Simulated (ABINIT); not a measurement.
# TlBr (Pm-3m): a self-consistent loop beyond G0W0, cycle by cycle

Aim: iterate the self-energy on TlBr (Pm-3m) and follow the gap from cycle to cycle.

Program: ABINIT 10.8.3. Level of theory: PBE and many-body steps on it, plane waves. Results are calculated unless marked as measured.

### 1. The structure

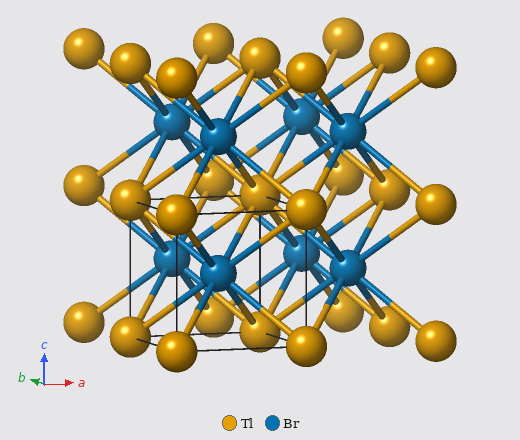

Start, viewed slightly off an axis; thallium orange, bromine blue. 2×2×2 cells are drawn. Some periodic images of atoms are drawn too.

The cell and positions come from the Crystallography Open Database and are kept as given unless a step says otherwise. Spin-orbit coupling is left out unless a step names it.

### 2. Empty states on the mesh, 4×4×4 mesh, 129 bands

This step: ABINIT 10.8.3; DFT, PBE, plane waves, norm-conserving pseudopotentials.

The sums over transitions need many empty states on a uniform mesh; this step solves for them.

The input, run.abi:

```
acell 3*1.0 Angstrom
rprim 
  3.980000000000 0.000000000000 0.000000000000
  0.000000000000 3.980000000000 0.000000000000
  0.000000000000 0.000000000000 3.980000000000
ntypat 2
znucl 81 35
natom 2
typat 1 2
xred 
  0.000000000000 0.000000000000 0.000000000000
  0.500000000000 0.500000000000 0.500000000000
pp_dirpath "pseudos"
pseudos "Tl.upf, Br.upf"
ecut 34
ngkpt 4 4 4
nshiftk 1
shiftk 0 0 0
kptopt 1
chksymbreak 0
irdden 1
istwfk *1
nband 129
prtvol 0
optdriver 6
gwr_task "HDIAGO"
paral_kgb 0
occopt 1
indata_prefix "in"
outdata_prefix "out"
tmpdata_prefix "tmp"
```

Started as:

```bash
$ OMP_NUM_THREADS=1 mpirun -n 4 abinit run.abi > log
```

Log:

```text
.Version 10.8.3 of ABINIT. v10.8.2 released Aug 2026.

 Symmetries : space group Pm -3 m (#221); Bravais cP (primitive cubic)
[... echo of the input left out ...]
== DATASET  1 ==================================================================
-   mpi_nproc: 4, omp_nthreads: 1 (-1 if OMP is not activated)

--- !DatasetInfo
iteration_state: {dtset: 1, }
dimensions: {natom: 2, nkpt: 10, mband: 129, nsppol: 1, nspinor: 1, nspden: 1, mpw: 4068, }
cutoff_energies: {ecut:  34.0, pawecutdg:  -1.0, }
[...]
Direct band gap semiconductor
 Fundamental gap:     1.862 (eV)
   VBM:     3.826 (eV) at k: [ 5.0000E-01,  0.0000E+00,  0.0000E+00]
   CBM:     5.688 (eV) at k: [ 5.0000E-01,  0.0000E+00,  0.0000E+00]
 Direct gap:         1.862 (eV) at k: [ 5.0000E-01,  0.0000E+00,  0.0000E+00]

== END DATASET(S) ==============================================================
================================================================================

 -outvars: echo values of variables after computation  --------
           etotal      0.0000000000E+00
            nband         129
             nkpt          10
          spgroup         221
 [... the other variables as echoed above ...]

 Calculation completed.
```

Wall time 2.3 min (4 MPI ranks of Arm Neoverse V1, shared host); peak memory 3.7 GiB.

This step gave:

```
gap                                                           : 1.862 eV
k of the valence top                                          : 0.5, 0, 0
k of the conduction bottom                                    : 0.5, 0, 0
least direct gap                                              : 1.862 eV
k points computed                                             : 10
lowest point of the top converged band, above the valence top : 72.2917 eV
```

On this mesh the gap is 1.862 eV.

The density comes from a self-consistent run that is not shown.

### 3. Screening, 4×4×4 mesh, 121 bands, screening to 136.1 eV

The RPA dielectric matrix is built and inverted for each q.

This step: RPA screening on PBE, plane waves, norm-conserving pseudopotentials.

run.abi: that of step 2 with these lines changed.

```diff
@@ -20,10 +20,11 @@
 chksymbreak 0
-irdden 1
 istwfk *1
-nband 129
-prtvol 0
-optdriver 6
-gwr_task "HDIAGO"
-paral_kgb 0
 occopt 1
+irdwfk 1
+optdriver 3
+nband 121
+ecuteps 5
+inclvkb 2
+awtr 1
+symchi 1
 indata_prefix "in"
```

Log:

```text
.Version 10.8.3 of ABINIT. v10.8.2 released Aug 2026.

 Symmetries : space group Pm -3 m (#221); Bravais cP (primitive cubic)
[... echo of the input left out ...]
== DATASET  1 ==================================================================
-   mpi_nproc: 4, omp_nthreads: 1 (-1 if OMP is not activated)

--- !DatasetInfo
iteration_state: {dtset: 1, }
dimensions: {natom: 2, nkpt: 10, mband: 121, nsppol: 1, nspinor: 1, nspden: 1, mpw: 4068, }
cutoff_energies: {ecut:  34.0, pawecutdg:  -1.0, }
electrons: {nelect:   3.80000000E+01, charge:   0.00000000E+00, occopt:   1.00000000E+00, tsmear:   1.00000000E-02, }

 SCREENING: Calculation of the susceptibility and dielectric matrices

 Based on a program developped by R.W. Godby, V. Olevano, G. Onida, and L. Reining.
 Incorporated in ABINIT by V. Olevano, G.-M. Rignanese, and M. Torrent.
.Using double precision arithmetic ; gwpc =  8

[... cell and pseudopotentials left out ...]
--------------------------------------------------------------------------------

 ==== K-mesh for the wavefunctions ====
 Number of points in the irreducible wedge :    10
[... list of points left out ...]
 Together with 48 symmetry operations and time-reversal symmetry
 yields    64 points in the full Brillouin Zone.

 ==== Q-mesh for the screening function ====
 Number of points in the irreducible wedge :    10
[... list of points left out ...]
 Together with 48 symmetry operations and time-reversal symmetry
 yields    64 points in the full Brillouin Zone.

 setmesh: FFT mesh size selected  =    27x   27x   27
          total number of points  =        19683

 vcoul_init : cutoff-mode = AUXILIARY_FUNCTION
 q-points for optical limit:   1
     1)      0.000010    0.000020    0.000030

- screening: taking advantage of time-reversal symmetry
- Maximum band index for partially occupied states nbvw = 19
- Remaining bands to be divided among processors   nbcw = 102
- Number of bands treated by each node ~25

 Number of electrons calculated from density =   38.0000; Expected =   38.0000
 average of density, n =  0.089318
 r_s =    1.3878
 omega_plasma =   28.8287 [eV]

 calculating chi0 at frequencies [eV] :
  1    0.000000E+00    0.000000E+00
  2    0.000000E+00    2.882866E+01

--------------------------------------------------------------------------------
  q-point number  1        q = ( 0.000000, 0.000000, 0.000000) [r.l.u.]
--------------------------------------------------------------------------------
[... chi0 elements left out ...]
 For q-point:  0.000010 0.000020 0.000030
  dielectric constant =   6.5196
  dielectric constant without local fields =   7.5415

  Average fulfillment of the sum rule on Im[epsilon] for q-point    1 :     63.84  [%]
[... wings left out ...]
  q-point number  2        q = ( 0.250000, 0.000000, 0.000000) [r.l.u.]
--------------------------------------------------------------------------------
[... chi0 elements left out ...]
  Average fulfillment of the sum rule on Im[epsilon] for q-point    2 :     76.92  [%]

 [... 8 further q-points ...]
```

Wall time 67 s (4 MPI ranks); peak memory 1 GiB.

Numbers from this step:

| Property | Result |
| --- | --- |
| ε∞ with local fields, on this mesh, along the program's q direction | 6.520 |
| the same without local fields | 7.542 |
| plasma frequency | 28.83 eV |
| plane waves in the screening matrix | 251 |

Local fields lower ε∞ by 14 %. On a Γ-centred mesh this coarse the value itself is usually too large, while a short band sum pulls it down.

### 4. G0W0

The self-energy is evaluated for the states that the input lists, and the levels follow from it, in one-shot runs by the linearised quasiparticle equation.

This step: G0W0 on PBE, plane waves, norm-conserving pseudopotentials.

run.abi: that of step 3 with these lines changed.

```diff
@@ -23,8 +23,17 @@
 irdwfk 1
-optdriver 3
+optdriver 4
 nband 121
+gwcalctyp 0
+ecutsigx 34
+symsigma 1
+nkptgw 2
+kptgw 
+  0.5000000000 0.0000000000 0.0000000000
+  0.0000000000 0.0000000000 0.0000000000
+bdgw 
+  17 22
+  17 21
 ecuteps 5
-inclvkb 2
-awtr 1
-symchi 1
+irdscr 1
+ppmodel 1
 indata_prefix "in"
```

Log:

```text
.Version 10.8.3 of ABINIT. v10.8.2 released Aug 2026.

 Symmetries : space group Pm -3 m (#221); Bravais cP (primitive cubic)
[... echo of the input left out ...]
== DATASET  1 ==================================================================
-   mpi_nproc: 4, omp_nthreads: 1 (-1 if OMP is not activated)

--- !DatasetInfo
iteration_state: {dtset: 1, }
dimensions: {natom: 2, nkpt: 10, mband: 121, nsppol: 1, nspinor: 1, nspden: 1, mpw: 4068, }
cutoff_energies: {ecut:  34.0, pawecutdg:  -1.0, }
electrons: {nelect:   3.80000000E+01, charge:   0.00000000E+00, occopt:   1.00000000E+00, tsmear:   1.00000000E-02, }

 SIGMA: Calculation of the GW corrections

 Based on a program developped by R.W. Godby, V. Olevano, G. Onida, and L. Reining.
 Incorporated in ABINIT by V. Olevano, G.-M. Rignanese, and M. Torrent.
.Using double precision arithmetic ; gwpc =  8

[... cell and pseudopotentials left out ...]
--------------------------------------------------------------------------------

 ==== K-mesh for the wavefunctions ====
 Number of points in the irreducible wedge :    10
[... list of points left out ...]
 Together with 48 symmetry operations and time-reversal symmetry
 yields    64 points in the full Brillouin Zone.

 ==== Q-mesh for screening function ====
 Number of points in the irreducible wedge :    10
[... list of points left out ...]
 Together with 48 symmetry operations and time-reversal symmetry
 yields    64 points in the full Brillouin Zone.

 vcoul_init : cutoff-mode = AUXILIARY_FUNCTION
 q-points for optical limit:   1
     1)      0.000010    0.000020    0.000030
 setmesh: FFT mesh size selected  =    40x   40x   40
          total number of points  =        64000

 Number of electrons calculated from density =   38.0000; Expected =   38.0000
 average of density, n =  0.089318
 r_s =    1.3878
 omega_plasma =   28.8287 [eV]

 === KS Band Gaps ===
  >>>> For spin  1
   Minimum direct gap =   1.8625 [eV], located at k-point      :   0.5000  0.0000  0.0000
   Fundamental gap    =   1.8625 [eV], Top of valence bands at :   0.5000  0.0000  0.0000
                                       Bottom of conduction at :   0.5000  0.0000  0.0000
 SIGMA fundamental parameters:
 PLASMON POLE MODEL  1
 number of plane-waves for SigmaX                 3959
 number of plane-waves for SigmaC and W            251
 number of plane-waves for wavefunctions          3959
 number of bands                                   121
 number of independent spin polarizations            1
 number of spinorial components                      1
 number of k-points in IBZ                          10
 number of q-points in IBZ                          10
 number of symmetry operations                      48
 number of k-points in BZ                           64
 number of q-points in BZ                           64
 number of frequencies for dSigma/dE                 9
 frequency step for dSigma/dE [eV]                0.25
 number of omega for Sigma on real axis              0
 max omega for Sigma on real axis  [eV]           0.00
 zcut for avoiding poles [eV]                     0.10

 EPSILON^-1 parameters (SCR file):
 dimension of the eps^-1 matrix on file            251
 dimension of the eps^-1 matrix used               251
 number of plane-waves for wavefunctions          3959
 number of bands                                   121
 number of q-points in IBZ                          10
 number of frequencies                               2
 number of real frequencies                          1
 number of imag frequencies                          1

 matrix elements of self-energy operator (all in [eV])

 Perturbative Calculation

--- !SelfEnergy_ee
iteration_state: {dtset: 1, }
kpoint     : [   0.500,    0.000,    0.000, ]
spin       : 1
KS_gap     :    1.862
QP_gap     :    3.408
Delta_QP_KS:    1.546
data: !SigmaeeData |
     Band     E0 <VxcDFT>   SigX SigC(E0)      Z dSigC/dE  Sig(E)    E-E0       E
       17   3.024 -14.779 -19.802   2.848   0.795  -0.258 -16.508  -1.730   1.294
       18   3.024 -14.779 -19.802   2.848   0.795  -0.258 -16.508  -1.730   1.294
       19   3.826 -14.940 -18.381   1.713   0.807  -0.239 -16.335  -1.395   2.431
       20   5.688  -9.447  -6.169  -3.098   0.832  -0.201  -9.297   0.150   5.839
       21   9.598 -10.016  -5.523  -3.778   0.825  -0.213  -9.426   0.590  10.187
       22   9.598 -10.016  -5.523  -3.778   0.825  -0.213  -9.426   0.590  10.187

--- !SelfEnergy_ee
iteration_state: {dtset: 1, }
kpoint     : [   0.000,    0.000,    0.000, ]
spin       : 1
KS_gap     :    8.321
QP_gap     :   10.296
Delta_QP_KS:    1.975
data: !SigmaeeData |
     Band     E0 <VxcDFT>   SigX SigC(E0)      Z dSigC/dE  Sig(E)    E-E0       E
       17   2.525 -13.885 -18.874   2.853   0.794  -0.260 -15.580  -1.695   0.830
       18   2.525 -13.885 -18.874   2.853   0.794  -0.260 -15.580  -1.695   0.830
       19   2.525 -13.885 -18.874   2.853   0.794  -0.260 -15.580  -1.695   0.830
       20  10.846  -8.544  -4.214  -3.992   0.828  -0.208  -8.264   0.280  11.126
       21  10.846  -8.544  -4.214  -3.992   0.828  -0.208  -8.264   0.280  11.126

== END DATASET(S) ==============================================================
================================================================================

 -outvars: echo values of variables after computation  --------
           etotal      0.0000000000E+00
            nband         121
             nkpt          10
          spgroup         221
 [... the other variables as echoed above ...]

 Calculation completed.
```

Elapsed: 19 s, on 4 MPI ranks; peak memory 0.96 GiB.

This step gave:

| Quantity | Value |
| --- | --- |
| G0W0 gap on the points computed | 3.408 eV |
| starting gap on the mesh | 1.862 eV |
| k of the valence top | 0.5, 0, 0 |
| k of the conduction bottom | 0.5, 0, 0 |
| Z at the valence top | 0.807 |
| Z at the conduction bottom | 0.832 |
| least direct G0W0 gap on the computed points | 3.408 eV |

The gap on the mesh goes from 1.86 eV to 3.41 eV, a correction of +1.55 eV.

### 5. QSGW, cycle 1

This step: QSGW on PBE, plane waves, norm-conserving pseudopotentials.

run.abi: that of step 4 with these lines changed.

```diff
@@ -25,12 +25,28 @@
 nband 121
-gwcalctyp 0
+gwcalctyp 28
 ecutsigx 34
-symsigma 1
-nkptgw 2
+symsigma 0
+nkptgw 10
 kptgw 
+  0.0000000000 0.0000000000 0.0000000000
+  0.2500000000 0.0000000000 0.0000000000
   0.5000000000 0.0000000000 0.0000000000
-  0.0000000000 0.0000000000 0.0000000000
+  0.2500000000 0.2500000000 0.0000000000
+  0.5000000000 0.2500000000 0.0000000000
+  0.5000000000 0.5000000000 0.0000000000
+  0.2500000000 0.2500000000 0.2500000000
+  0.5000000000 0.2500000000 0.2500000000
+  0.5000000000 0.5000000000 0.2500000000
+  0.5000000000 0.5000000000 0.5000000000
 bdgw 
-  17 22
-  17 21
+  16 37
+  16 37
+  16 37
+  16 37
+  16 37
+  16 37
+  16 37
+  16 37
+  16 37
+  16 37
 ecuteps 5
@@ -38,2 +54,3 @@
 ppmodel 1
+rhoqpmix 0.3
 indata_prefix "in"
```

Log:

```text
.Version 10.8.3 of ABINIT. v10.8.2 released Aug 2026.

 Symmetries : space group Pm -3 m (#221); Bravais cP (primitive cubic)
[... echo of the input left out ...]
== DATASET  1 ==================================================================
-   mpi_nproc: 4, omp_nthreads: 1 (-1 if OMP is not activated)

--- !DatasetInfo
iteration_state: {dtset: 1, }
dimensions: {natom: 2, nkpt: 10, mband: 121, nsppol: 1, nspinor: 1, nspden: 1, mpw: 4068, }
cutoff_energies: {ecut:  34.0, pawecutdg:  -1.0, }
electrons: {nelect:   3.80000000E+01, charge:   0.00000000E+00, occopt:   1.00000000E+00, tsmear:   1.00000000E-02, }

 SIGMA: Calculation of the GW corrections

 Based on a program developped by R.W. Godby, V. Olevano, G. Onida, and L. Reining.
 Incorporated in ABINIT by V. Olevano, G.-M. Rignanese, and M. Torrent.
.Using double precision arithmetic ; gwpc =  8

[... cell and pseudopotentials left out ...]
--------------------------------------------------------------------------------

 ==== K-mesh for the wavefunctions ====
 Number of points in the irreducible wedge :    10
[... list of points left out ...]
 Together with 48 symmetry operations and time-reversal symmetry
 yields    64 points in the full Brillouin Zone.

 ==== Q-mesh for screening function ====
 Number of points in the irreducible wedge :    10
[... list of points left out ...]
 Together with 48 symmetry operations and time-reversal symmetry
 yields    64 points in the full Brillouin Zone.

 vcoul_init : cutoff-mode = AUXILIARY_FUNCTION
 q-points for optical limit:   1
     1)      0.000010    0.000020    0.000030
 setmesh: FFT mesh size selected  =    40x   40x   40
          total number of points  =        64000

 Number of electrons calculated from density =   38.0000; Expected =   38.0000
[...]
spin       : 1
KS_gap     :    4.804
QP_gap     :    7.172
Delta_QP_KS:    2.368
data: !SigmaeeData |
     Band     E_DFT   <VxcDFT>   E(N-1)  <Hhartree>   SigX  SigC[E(N-1)]    Z     dSigC/dE  Sig[E(N)]  DeltaE  E(N)_pert E(N)_diago
[...]
--- !SelfEnergy_ee
iteration_state: {dtset: 1, }
kpoint     : [   0.500,    0.500,    0.500, ]
spin       : 1
KS_gap     :    4.067
QP_gap     :    6.515
Delta_QP_KS:    2.448
data: !SigmaeeData |
     Band     E_DFT   <VxcDFT>   E(N-1)  <Hhartree>   SigX  SigC[E(N-1)]    Z     dSigC/dE  Sig[E(N)]  DeltaE  E(N)_pert E(N)_diago
[...]
36    25.400    -8.089    25.400    33.489    -2.258    -5.573     1.000     0.000    -7.831     0.257    25.658    25.657
       37    25.400    -8.089    25.400    33.489    -2.258    -5.573     1.000     0.000    -7.831     0.258    25.658    25.659

 New Fermi energy :        1.463187E-01 Ha ,    3.981534E+00 eV

 === QP Band Gaps ===
  >>>> For spin  1
   Minimum direct gap =   3.7494 [eV], located at k-point      :   0.5000  0.0000  0.0000
   Fundamental gap    =   3.7494 [eV], Top of valence bands at :   0.5000  0.0000  0.0000
                                       Bottom of conduction at :   0.5000  0.0000  0.0000

 writing QP data on file : out_QPS

 Convergence of QP corrections
 >>>>> For spin  1 <<<<<
.  kptgw no:  1; Maximum DeltaE = (   0.000   0.000) for band index:  2
.  kptgw no:  2; Maximum DeltaE = (   0.674   0.000) for band index:  2
.  kptgw no:  3; Maximum DeltaE = (   0.483   0.000) for band index:  2
[...]
.  kptgw no:  9; Maximum DeltaE = (   0.323  -0.031) for band index:  4
.  kptgw no: 10; Maximum DeltaE = (   0.325  -0.002) for band index:  2

== END DATASET(S) ==============================================================
================================================================================

 -outvars: echo values of variables after computation  --------
           etotal      0.0000000000E+00
            nband         121
             nkpt          10
          spgroup         221
 [... the other variables as echoed above ...]

 Calculation completed.
```

Run time: 8.8 min. Hardware: 4 MPI ranks; peak memory 1.8 GiB.

Numbers from this step:

| Quantity | Value |
| --- | --- |
| quasiparticle gap on the mesh | 3.749 eV |
| gap of the density functional on the mesh | 1.862 eV |
| k of the valence top | 0.5, 0, 0 |
| k of the conduction bottom | 0.5, 0, 0 |
| Z at the valence top | 1 |
| Z at the conduction bottom | 1 |
| least direct quasiparticle gap on the computed points | 3.749 eV |

Against G0W0 in ABINIT (4×4×4 mesh, 121 bands, screening to 136.1 eV, Godby-Needs plasmon pole), the gap moves by +0.341 eV.

(Part 1 of 4 ends here.)

[Paths, hosts, dates, memory and timing lines, banners, echoed tables and standing remarks are left out of the program output.]

[Logs are printed without paths, hosts, clocks, repeated set-up lines and the standing remarks that a program may print on its own settings, such as how far it seeks lower states.]

[Runs of the session that timed out or met a known fault of the program may be left out.]

[Hosts, paths, dates, database ids (printed as entryN), source tags and the programs' standing remarks are cut or masked in the printed files.]

[G0W0 gaps are taken among the corrected bands and points alone; a level outside them can change the order at an edge.]

[Where the unnamed code stands beside ABINIT at settings called matched, ABINIT's density can come from a denser mesh and the files from another edition; pairs whose starting gaps differed by over 0.03 eV were left out, so agreement reads better than it is.]
